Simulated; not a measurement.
## STM study: Tl(100) (Im-3m bulk, 6 atomic planes (those closer than 0.6 Å count as one), 10 Å)

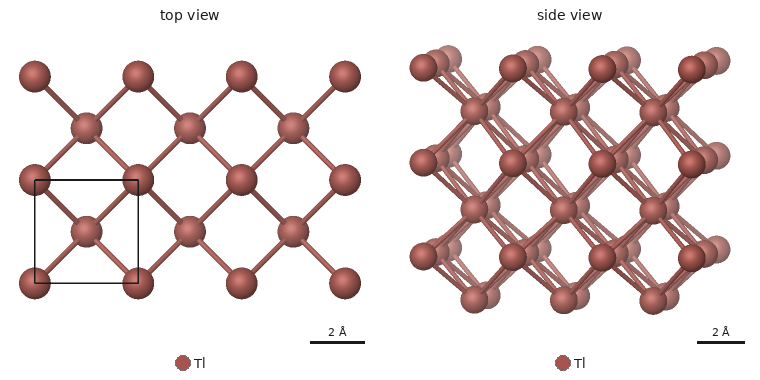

The relaxed structure from above and from the side.

The calculation used DFT PBE, scalar-relativistic, plane waves, PAW. Cutoff 420 eV, 15 × 15 k-points, Gaussian smearing 0.1 eV, dipole correction. The slab is a cut without reconstruction beyond its cell, at the source's lattice constants, with its lower half held fixed and the rest relaxed. Relaxation changes the spacing of inner planes by up to 10 %, all the same way; the held half keeps the source's spacing. This isn't the element's usual hcp form. No spin polarisation. Spin–orbit coupling is left out; with Tl it can shift levels and gaps. The run couldn't confirm all of its levels under its output density. The run warns that the functional's potential is rough in the thin density of the vacuum, where the tip is; weak contrasts and barriers may feel it.

Tersoff–Hamann simulation (s-wave tip); biases are sample biases. Bias windows are sharp sums over the levels of the k mesh.

```
Tl
1.0
     3.88200    0.00000    0.00000
     0.00000    3.88200    0.00000
     0.00000    0.00000   27.70500
Tl
6
Direct
  0.50000 0.50000 0.32485
  0.00000 0.00000 0.39491
  0.50000 0.50000 0.46497
  0.00000 0.00000 0.54062
  0.50000 0.50000 0.61760
  0.00000 0.00000 0.68799
```

### 1. One image

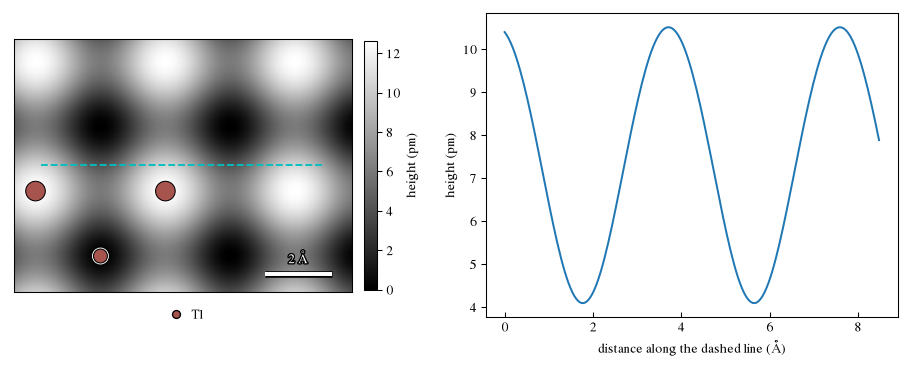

Constant-current image at a set point of 4.5 × 10⁻⁶ e/Å³ of this surface, sample bias −0.25 V. The atoms seen from above are drawn over one corner (deeper ones smaller). The right panel is the profile along the dashed line.

What lies under the maxima and minima of this image?

Answer. The brightest spots lie over the top Tl atoms; the darkest points are over the sites above the Tl atoms 2.0 Å below the top plane. The corrugation is 13 pm at a mean tip height of 5.0 Å.

### 2. Approach curves

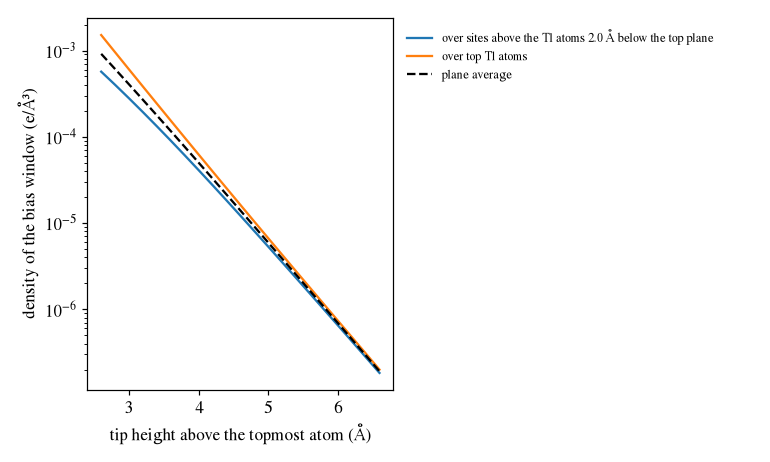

Approach curves over this surface at a sample bias of −1.00 V.

Estimate the decay constant and the apparent barrier, and compare with the vacuum level, which the run puts 3.49 eV above zero bias.

Answer. Near 4 Å the plane average falls as exp(−2.12 z/Å), a factor of 8.3 per ångström, which gives an apparent barrier of 4.3 eV (0.952 eV Å² times the slope squared). The apparent barrier is above 3.49 eV. At 4 Å the 0.25 eV of states nearest the highest filled state carry 70 % of the density.

### 3. Barrier map

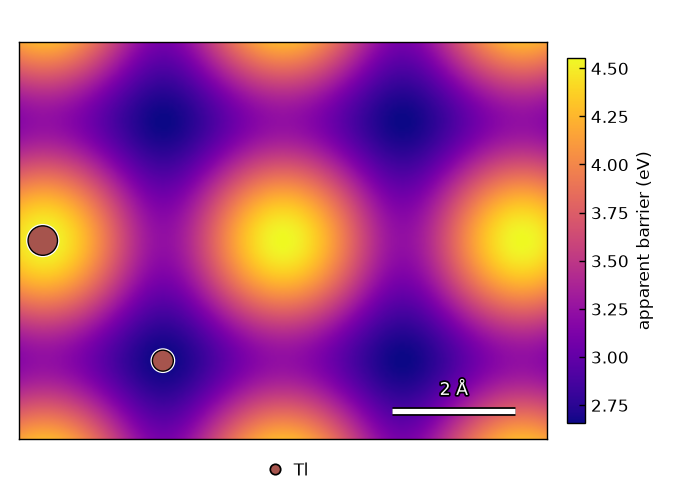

Map of the apparent barrier height, 0.952 eV Å² × (d ln I/dz)², 3.0 Å above this surface at −0.25 V; lighter colours are higher.

Where is the apparent barrier highest and lowest, and over what range?

Answer. It is highest, 4.6 eV, over the top Tl atoms, and lowest, 2.7 eV, over the sites above the Tl atoms 2.0 Å below the top plane. The vacuum level lies 3.49 eV above zero bias.

Cost: of two timed runs behind this (inputs of 6 atoms), the shorter took 81 s of wall time and the longer 1.7 min, on one thread of Intel Xeon Platinum 8259CL (Skylake/Cascade Lake). Of these: PBE relaxation, 81 s. Launch command: `dft run input.yaml --threads 1 --pin off --max-ram 2211MiB --backend cpu --events-out ev --progress --plain --runs-dir out`. The hosts were shared, and the program was a development build.
